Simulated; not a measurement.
# Optical response of BaTiO3

What colour and refractive index does BaTiO3 have at this level of theory?

Method: DFT, PBE, plane-wave PAW, default files, scalar-relativistic, independent-particle optical response without local fields.

## 1. Set-up

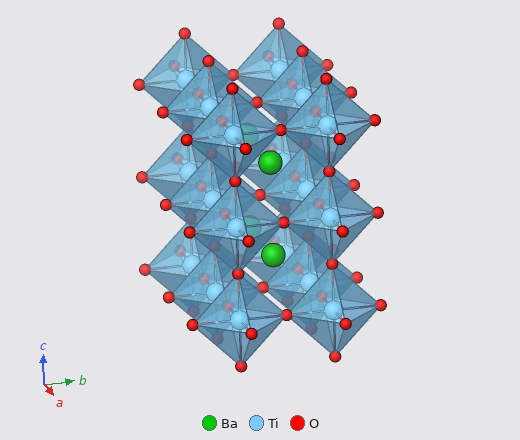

The starting structure, seen slightly off an axis (barium green, titanium blue, oxygen red). 2×1×2 cells are drawn. Some periodic images of atoms are drawn too.

Structure file:

```cif
data_structure
_symmetry_space_group_name_H-M 'P 1'
_symmetry_Int_Tables_number 1
_cell_length_a 4.0060
_cell_length_b 4.0060
_cell_length_c 4.0060
_cell_angle_alpha 90.000
_cell_angle_beta 90.000
_cell_angle_gamma 90.000
_cell_volume 64.29
loop_
_atom_site_label
_atom_site_type_symbol
_atom_site_fract_x
_atom_site_fract_y
_atom_site_fract_z
_atom_site_occupancy
Ba1 Ba 0.50000 0.50000 0.50000 1
Ti2 Ti 0.00000 0.00000 0.00000 1
O3 O 0.00000 0.00000 0.50000 1
O4 O 0.00000 0.50000 0.00000 1
O5 O 0.50000 0.00000 0.00000 1
```

## 2. Ground state and bands

First the ground state: is it a metal or has it a gap?

This step: DFT, PBE, plane-wave PAW, default files, scalar-relativistic, ground state.

Input file input.yaml:

```yaml
crystal:
  lattice:
    - [4.006, 0.0, 0.0]
    - [0.0, 4.006, 0.0]
    - [0.0, 0.0, 4.006]
  atoms:
    - { symbol: Ba, position: [0.5, 0.5, 0.5] }
    - { symbol: Ti, position: [0.0, 0.0, 0.0] }
    - { symbol: O, position: [0.0, 0.0, 0.5] }
    - { symbol: O, position: [0.0, 0.5, 0.0] }
    - { symbol: O, position: [0.5, 0.0, 0.0] }
kpoints:
  mp_grid: { grid: [6, 6, 6] }
  band_path:
    path:
      - [[0.0, 0.0, 0.0], [0.0, 0.5, 0.0], [0.5, 0.5, 0.0], [0.0, 0.0, 0.0], [0.5, 0.5, 0.5], [0.0, 0.5, 0.0]]
      - [[0.5, 0.5, 0.0], [0.5, 0.5, 0.5]]
    npoints: 10
scf:
  occupations: { method: fermi_dirac, width: 0.05 }
  n_extra_bands: 9
hamiltonian:
  xc: pbe
  pseudopotentials: { kind: paw }
output:
  forces: true
  stress: true
  populations: true
  write_bands: true
  write_density: true
  write_potential: true
  elf: true
  volumetric_format: npy
```

The run is started by

```sh
> dft run input.yaml --threads 4 --pin off --max-ram 8192MiB --backend cpu --events-out ev --progress --plain --runs-dir out
```

Numbers of over 12 decimals in the logs are rounded to 6 here.

What it wrote:

```text
scf.n_extra_bands = 9 over 20 filled bands (N_el = 40.0): the run solves 29 bands
Engine: dft, x86_64-unknown-linux-gnu
Pseudopotentials: kind: paw
Pseudopotential: Ba, paw, valence charge 10, recommended cutoff 420 eV (normal), Ba.paw
Pseudopotential: Ti, paw, valence charge 12, recommended cutoff 420 eV (normal), Ti.paw
Pseudopotential: O, paw, valence charge 6, recommended cutoff 420 eV (normal), O.paw
Functional definition: PBE
  parameter kappa = 0.804
  parameter beta = 0.066725
  exchange = pbe_x(kappa = kappa, mu = beta*pi^2/3)
  correlation = pbe_c(beta = beta)
Crystal: 5 atoms, lattice volume = 64.288 Å³
Basis set: ecut = 420 eV, 1237 PW (Γ), exchange–correlation on 54×54×54 points (8 copies of the dense FFT grid, shifted against one another)
Bands: 29, of which v1, the nominal top of the filled ones, is band 20 counted from 1 (19 counted from 0)
Symmetry: 48 space group operations
Space group: Pm-3m (ITA 221), of the structure as read, at distance tolerance 4.0e-5 Å
k-points: 20 of 216
Non-local potential: Ba, projectors of the file, l = 0: 3, l = 1: 2, l = 2: 2, l = 3: 2
Non-local potential: Ti, projectors of the file, l = 0: 3, l = 1: 2, l = 2: 3, l = 3: 1
Non-local potential: O, projectors of the file, l = 0: 2, l = 1: 2, l = 2: 1
PAW form: soft (Blöchl's): semilocal exchange-correlation on the pseudo side does not see the compensation charge
PAW one-centre angular grid: Ba, 194 points (default); XC on 64 Gauss nodes
PAW one-centre angular grid: Ti, 590 points (default); XC on 64 Gauss nodes
PAW one-centre angular grid: O, 110 points (default); XC on 64 Gauss nodes
Initial density: superposition of atomic densities (neutral atoms: chi_scale 0, normalization atom), corrected by the library's trained network
Initial wavefunctions: pseudopotential atomic-orbital guess
Functional: x = pbe(κ = 0.804, μ = 0.219515), c = pbe(β = 0.066725)
SCF iter   1: F=—  HF=-10159.561596 eV  |F-HF|=—  |Δ(HF+E_count)|=         —  Δρ=1.56e-3  dr2=7.92e-4  ethr=1.77e-3  ⟨swp⟩=6.7  Hψ=3004  notcnv=0  defer=5
preconditioner: auto → Resta (q_TF=auto, 2.521 Å⁻¹)  ε∞=4.7  [insulator: Δε(μ)=1.792 eV  Ē_g=13.561 eV  σ=0.050 eV  W_gap=1.00  n_scr=18 (ndim 8)  ℏωp=26.2 eV  f_vac=0.000  D(μ)=0.00/eV (n_scr^D=0)  ε∞_Penn≈4.7]
SCF iter   2: F=—  HF=-10159.561946 eV  |F-HF|=—  |Δ(HF+E_count)|=   3.50e-4  Δρ=7.80e-4  dr2=2.18e-4  ethr=1.98e-6  ⟨swp⟩=2.0  Hψ=1070  notcnv=0  defer=24
SCF iter   3: F=—  HF=-10159.562080 eV  |F-HF|=—  |Δ(HF+E_count)|=   1.34e-4  Δρ=1.97e-4  dr2=2.36e-5  ethr=5.44e-7  ⟨swp⟩=2.8  Hψ=834  notcnv=0  defer=24
SCF iter   4: F=—  HF=-10159.562850 eV  |F-HF|=—  |Δ(HF+E_count)|=   7.71e-4  Δρ=6.79e-5  dr2=3.29e-6  ethr=5.91e-8  ⟨swp⟩=2.1  Hψ=891  notcnv=0  defer=24
SCF iter   5: F=—  HF=-10159.562850 eV  |F-HF|=—  |Δ(HF+E_count)|=   5.98e-7  Δρ=1.74e-5  dr2=2.07e-7  ethr=8.23e-9  ⟨swp⟩=2.0  Hψ=820  notcnv=0  defer=24
SCF iter   6: F=-10159.562850 eV  HF=-10159.562850 eV  |F-HF|=3.06e-9  |Δ(HF+E_count)|=   1.01e-8  Δρ=4.03e-6  dr2=8.06e-9  ethr=2.50e-10  ⟨swp⟩=13.9  Hψ=4434  notcnv=0
SCF 1 converged in 6 iterations: F = -10159.562850 eV  dr2 = 8.06e-9
  greatest PAW one-centre occupation: 0.999 electrons in one spin orbital (limit 2), on the Ti atom at site 1 (counted from 0), in its partial waves of l = 0
NSCF: frozen V_eff on 62 k-points
SCF converged after 6 iterations
Free energy (F): -10159.562850 eV
Harris-Foulkes:  -10159.562850 eV  (|F-HF|=3.06e-9)
Internal energy: -10159.562850 eV  (E = F + TS)
E sigma→0 (E₀):  -10159.562850 eV
Fermi energy:    11.182543 eV
--- Per-component energies (eV) ---
  E_band       = -141.683057
  E_kinetic    = 969.608511
  E_local      = -2096.798970  (includes V_loc(G=0)·N_el)
  E_nonlocal   = 203.395219
  E_hartree    = 818.450169
  E_xc         = -491.443236
  E_vxc        = -546.109131  (∫ρ·V_xc dr)
  E_paw        = -6744.375672  (= ΣΔE_a)
  E_vpaw       = -308.690332  (= ΣTr[D̂ρ^β])
  E_aug_tail   = 0.007333  (compensation charges beyond the density's cutoff)
  E_ewald      = -2818.406203
  E_smearing   = -0.000000  (= −TS)
  E_closure    = 0.000000  (closes the sum)
  Σ components = -10159.562850   (vs F -10159.562850, Δ=0.00e0)
--- Forces (eV/Å), atoms counted from 1 ---
  atom   1  Ba     0.00000000     0.00000000     0.00000000
  atom   2  Ti    -0.00000000    -0.00000000    -0.00000000
  atom   3  O      0.00000000    -0.00000000    -0.00000000
  atom   4  O      0.00000000    -0.00000000     0.00000000
  atom   5  O      0.00000000    -0.00000000     0.00000000
  max |Σ_I F_I| component: 1.69e-29 eV/Å
--- Stress (GPa, compression-positive) ---
        1.654238       0.000000       0.000000
        0.000000       1.654238       0.000000
        0.000000       0.000000       1.654238
  P = ⅓ Tr σ = 1.6542 GPa (16.542 kbar)
--- Band table (eV; the first three rows and the last of 20) ---
  k-point 0: bands = [... 16 lower, 9.1620, 10.1580, 10.1580, 10.1580, 12.0710, 12.0710, 12.0710, 14.2174, ... 5 higher]
  k-point 1: bands = [... 16 lower, 8.9494, 9.5364, 9.9751, 9.9751, 12.1019, 12.5807, 12.5807, 14.2187, ... 5 higher]
  k-point 2: bands = [... 16 lower, 8.5799, 8.6981, 9.7072, 9.7072, 12.1653, 13.4099, 13.4099, 14.2211, ... 5 higher]
  k-point 19: bands = [... 16 lower, 7.9289, 10.2664, 10.2664, 10.2664, 14.4588, 14.4588, 14.4588, 17.0936, ... 5 higher]
--- Löwdin populations: 5 sites ---
  site symbol       q [e]
     0     Ba      8.2274
     1     Ti     10.7796
     2      O      6.8787
     3      O      6.8787
     4      O      6.8787
  spilling = 0.008920 (of n_electrons = 40.000000)
```

It took 1.1 s on 4 threads of Intel Xeon Platinum 8488C (Sapphire Rapids), shared host; peak memory 0.53 GiB.

In the SCF lines HF is the Harris–Foulkes energy and dr2 the Hartree energy of the density residual, in eV; the loop may stop once dr2 is under the threshold and the program's other checks hold. Hψ counts applications of the Hamiltonian.

Numbers from this step:

```
free energy                  : -10159.5628 eV
Fermi energy                 : 11.18 eV
gap by band count            : 1.805 eV
electrons                    : 40
symmetry operations          : 48
pressure                     : 1.654 GPa
volume                       : 64.29 Å³
gap on the path              : 1.805 eV
least direct gap on the path : 1.913 eV
```

There is a gap, 1.80 eV on the path, so no carriers' term is needed. The cell is left with a pressure of 1.7 GPa, as it stands unrelaxed at this level.

Electronic bands along the path, in eV, zero at the Fermi level; v1 is the highest filled band, c1 the lowest empty one:

```tsv
point	v4	v3	v2	v1	c1	c2	c3	c4
Γ	-2.02	-1.02	-1.02	-1.02	0.89	0.89	0.89	3.04
X	-2.72	-2.72	-1.59	-1.59	1.01	2.60	2.60	3.04
M	-2.61	-1.75	-1.75	-0.96	2.62	2.62	3.04	3.88
Γ	-2.02	-1.02	-1.02	-1.02	0.89	0.89	0.89	3.04
R	-3.25	-0.92	-0.92	-0.92	3.28	3.28	3.28	5.91
X	-2.72	-2.72	-1.59	-1.59	1.01	2.60	2.60	3.04
jump to M	-2.61	-1.75	-1.75	-0.96	2.62	2.62	3.04	3.88
R	-3.25	-0.92	-0.92	-0.92	3.28	3.28	3.28	5.91
```

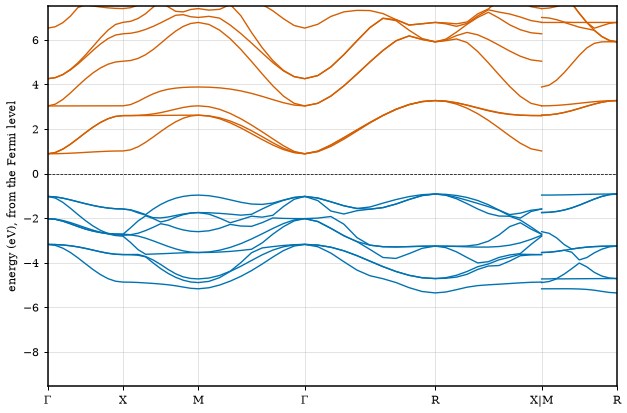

Electronic bands along the path; lines of filled and empty bands in two colours.

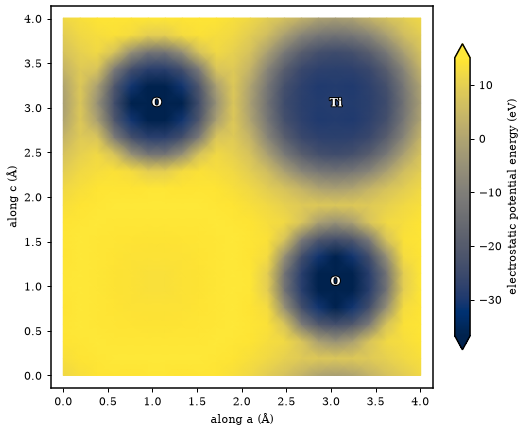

Electrostatic potential energy in the ac plane at fractional y = 0.000, with atoms of Ti and O within 0.2 Å of it. With pseudopotentials it is smooth inside the atoms' cores, unlike the true potential. The map starts off the cell's origin, so that atoms lie inside it.

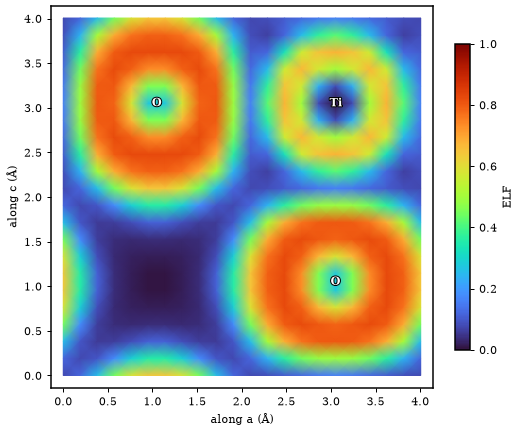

ELF in the ac plane at fractional y = 0.000, with atoms of Ti and O within 0.2 Å of it. It is the smooth field of the valence electrons, not physical close to the nuclei. The map starts off the cell's origin, so that atoms lie inside it.

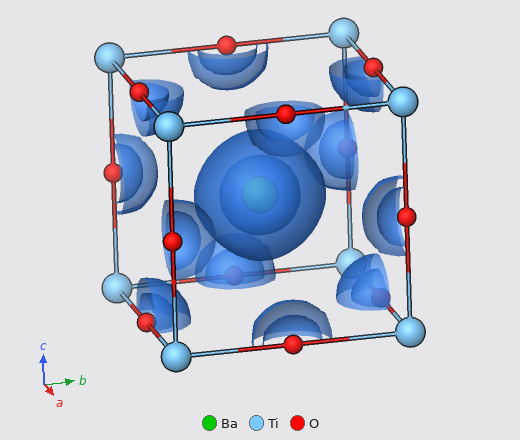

Surface of ELF = 0.8.

## 3. Spectrum

The spectrum is a sum over vertical transitions between filled and empty bands at the fixed density, so many empty bands are needed.

This step: DFT, PBE, plane-wave PAW, default files, scalar-relativistic, independent-particle optical response without local fields.

input.yaml, the sections that differ from step 2:

```yaml
kpoints:
  mp_grid: { grid: [6, 6, 6] }
scf:
  occupations: { method: fixed }
output:
  optics:
    e_range: [0, 22]
    de: 0.05
    sigma: 0.15
    nscf_kmesh: { grid: [8, 8, 8] }
    bands: { spectra_wanted_up_to: 22 }
# crystal, hamiltonian: as in step 2
```

What it wrote:

```text
[...]
Crystal: 5 atoms, lattice volume = 64.288 Å³
Basis set: ecut = 420 eV, 1237 PW (Γ)
Bands: 25, of which v1, the nominal top of the filled ones, is band 20 counted from 1 (19 counted from 0)
Symmetry: 48 space group operations
[...]
k-points: 20 of 216
[...]
SCF iter   1: F=—  HF=-10159.561821 eV  |F-HF|=—  |Δ(HF+E_count)|=         —  Δρ=1.53e-3  dr2=7.41e-4  ethr=1.77e-3  ⟨swp⟩=4.3  Hψ=2109  notcnv=0  defer=41
[...]
SCF iter   9: F=-10159.562211 eV  HF=-10159.562211 eV  |F-HF|=3.64e-12  |Δ(HF+E_count)|=  4.91e-11  Δρ=3.90e-8  dr2=1.75e-12  ethr=1.00e-12  ⟨swp⟩=9.1  Hψ=2099  notcnv=0
SCF 1 converged in 9 iterations: F = -10159.562211 eV  dr2 = 1.75e-12
[...]
NSCF: frozen V_eff on 35 k-points
output.optics: what the bands over the 60 summed would add to eps1, eps2 and the energy-loss function is held between a lower and an upper bound (7 Lanczos steps). eps1, eps2 and their loss function (loss_summed_bands) are given on every row as the summed bands alone make them. Along an axis, on a row where the two bounds hold the loss function to about 1 % of the greater of itself and 0.5 % of |1/eps|, its cell (loss_completed) is given, with the completed eps1 and eps2 that it is formed of (a cell that is left empty reads nan in the table and null in the record). The two bounds hold it so along every axis on all 441 rows up to 22.000 eV. [rest of the remark cut]
SCF converged after 9 iterations
Free energy (F): -10159.562211 eV
[...]
Internal energy: -10159.562211 eV  (E = F + TS)
E sigma→0 (E₀):  -10159.562211 eV
Fermi energy:    10.266221 eV
[...]
--- Band table (eV; the first three rows and the last of 20) ---
  k-point 0: bands = [... 16 lower, 9.1619, 10.1580, 10.1580, 10.1580, 12.0713, 12.0713, 12.0713, 14.2164, ... 1 higher]
  k-point 1: bands = [... 16 lower, 8.9493, 9.5363, 9.9751, 9.9751, 12.1021, 12.5810, 12.5810, 14.2177, ... 1 higher]
  k-point 2: bands = [... 16 lower, 8.5798, 8.6979, 9.7072, 9.7072, 12.1656, 13.4101, 13.4101, 14.2200, ... 1 higher]
  k-point 19: bands = [... 16 lower, 7.9289, 10.2662, 10.2662, 10.2662, 14.4591, 14.4591, 14.4591, 17.0935, ... 1 higher]
```

The job ended after 9.3 s (4 threads; peak memory 1.1 GiB).

Read-outs, printed or worked out from the files:

```
electronic dielectric constant ε∞, mean over x, y and z (by symmetry where fewer were run)                                                          : 6.837
absorption onset, first axis (α over 10⁴ cm⁻¹, or the direct gap if that lies higher)                                                               : 1.919 eV
main peak of Im epsilon, first axis                                                                                                                 : 4.146 eV
photocurrent from vertical transitions in a film 500 nm thick on a perfect mirror (two passes), AM1.5G, no front reflection, all carriers collected : 15.89 mA/cm²
least direct gap on the mesh                                                                                                                        : 1.913 eV
bands summed                                                                                                                                        : 60
spectra valid up to                                                                                                                                 : 29.79 eV
program's estimate of the k-sum error in Im epsilon                                                                                                 : 0.17 %
electrons in the f-sum                                                                                                                              : 27.18
```

The Im ε, any direction has structure finer than the step of the table below, so its rows give means over 2 eV, whole bins alone (the curve runs from 0 to 22 eV). Peaks (eV: height): 4.2: 9.68, 8.8: 5.29, 19.0: 4.94.

The Im ε, any direction by photon energy; means over each step:

```tsv
photon energy (eV)	Im ε, any direction
2	1.25
4	6.60
6	3.29
8	4.35
10	4.21
12	2.29
14	0.736
16	1.26
18	3.76
20	2.65
```

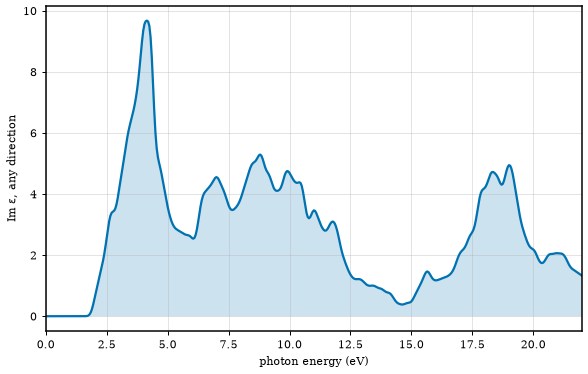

Im ε, any direction, plotted against photon energy.

Re ε, any direction against photon energy:

```tsv
photon energy (eV)	Re ε, any direction
0	6.84
2	9.08
4	6.11
6	3.55
8	3.38
10	0.780
12	-0.922
14	0.642
16	2.01
18	2.38
20	-1.01
22	-0.830
```

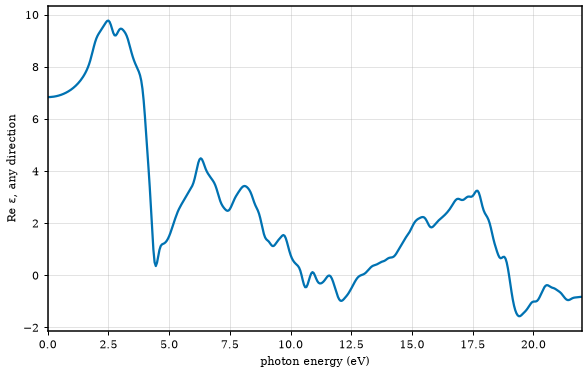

Re ε, any direction against photon energy.

Loss function −Im 1/ε at q → 0, any direction against energy loss; read off at these points:

```tsv
energy loss (eV)	loss function −Im 1/ε at q → 0, any direction
1.0	0
2.0	0.00694
3.0	0.0386
4.0	0.0749
5.0	0.237
6.0	0.134
7.0	0.148
8.0	0.147
9.0	0.190
10.0	0.207
11.0	0.289
12.0	0.337
13.0	0.864
13.2	0.946
14.0	0.763
15.0	0.133
15.8	0.258
16.0	0.217
17.0	0.163
18.0	0.180
19.0	0.202
20.0	0.377
20.4	0.521
21.0	0.449
22.0	0.542
```

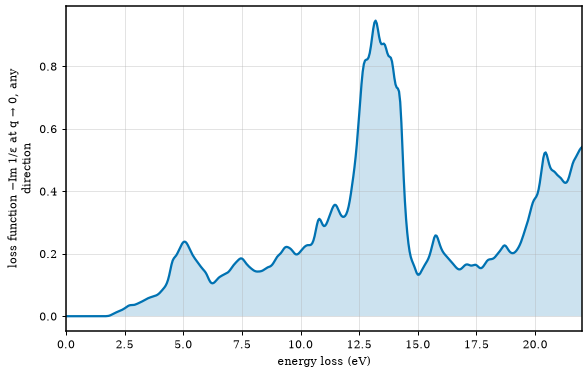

Loss function −Im 1/ε at q → 0, any direction against energy loss.

The reflectivity at normal incidence, any direction has structure finer than the step of the table below, so its rows give means over 1 eV, whole bins alone (the curve runs from 0 to 22 eV). Peaks (eV: height): 4.3: 37.4, 10.6: 30.2, 12.1: 33.5, 19.4: 39.0.

Reflectivity at normal incidence, any direction against photon energy; means over each step:

```tsv
photon energy (eV)	reflectivity at normal incidence, any direction (%)
1	20.9
2	24.9
3	28.7
4	34.1
5	20.6
6	16.3
7	21.0
8	20.1
9	24.8
10	25.8
11	26.6
12	29.5
13	16.5
14	5.13
15	3.39
16	6.85
17	11.5
18	21.0
19	31.6
20	34.1
21	29.0
```

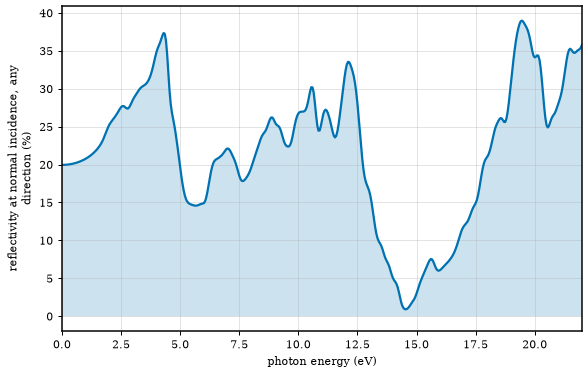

Reflectivity at normal incidence, any direction, plotted against photon energy.

Table of refractive index n and extinction k by photon energy:

```tsv
photon energy (eV)	n	k
0	2.61	0
1	2.67	0
2	3.02	0.0953
3	3.14	0.652
4	2.94	1.59
5	1.64	1.09
6	1.99	0.643
7	2.09	1.09
8	2.06	0.936
9	1.80	1.36
10	1.66	1.41
11	1.32	1.32
12	0.970	1.36
13	0.773	0.748
14	0.910	0.430
15	1.37	0.177
16	1.47	0.399
17	1.80	0.575
18	1.90	1.10
19	1.57	1.58
20	0.836	1.31
21	0.883	1.17
22	0.607	1.09
```

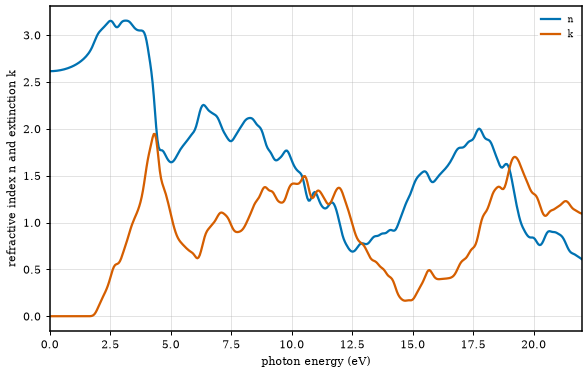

Refractive index n and extinction k against photon energy.

At chosen wavelengths:

```tsv
wavelength (nm)	n	k	R (%)	1/α
1550	2.65	0.000	20.5	over 1 mm
1064	2.70	0.000	21.1	over 1 mm
800	2.79	0.000	22.3	over 1 mm
450	3.08	0.555	27.4	65 nm
405	3.15	0.701	28.9	46 nm
365	3.11	0.975	30.3	30 nm
308	2.90	1.629	35.1	15 nm
```

Rows near the edge hang on the gap, which this functional as a rule makes too small, and phonon-assisted absorption is left out.

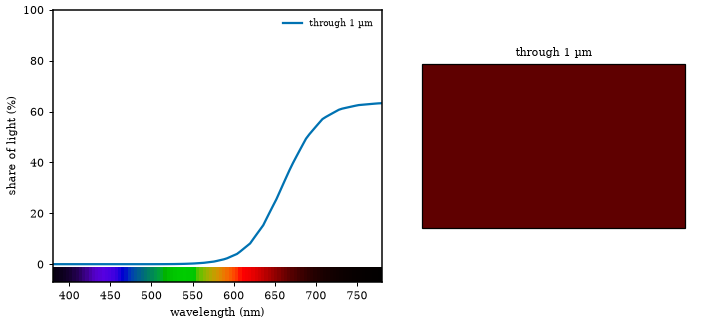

Light through 1 µm across the visible range, with the colour that it makes of daylight (sRGB).

Through 1 µm of it, D65 light comes out red, dark (x = 0.678, y = 0.321; 2 % transmitted). A larger true gap would move the edge to shorter wavelengths and change the colour.

The f-sum over the summed bands holds 27.2 of the cell's 40 electrons outside the frozen cores, 16 of which lie in bands more than 12 eV below the Fermi level, whose transitions come at higher energies. Up to 22 eV the strength has a mean oscillator energy of 8.6 eV, well above the main peak, so higher transitions carry much of it.

(Part 1 of 2 ends here.)

[Logs are printed without paths, hosts, clocks, repeated set-up lines and the standing remarks that a program may print on its own settings, such as how far it seeks lower states.]

[Hosts, paths, dates, database ids (printed as entryN), source tags and the programs' standing remarks are cut or masked in the printed files.]
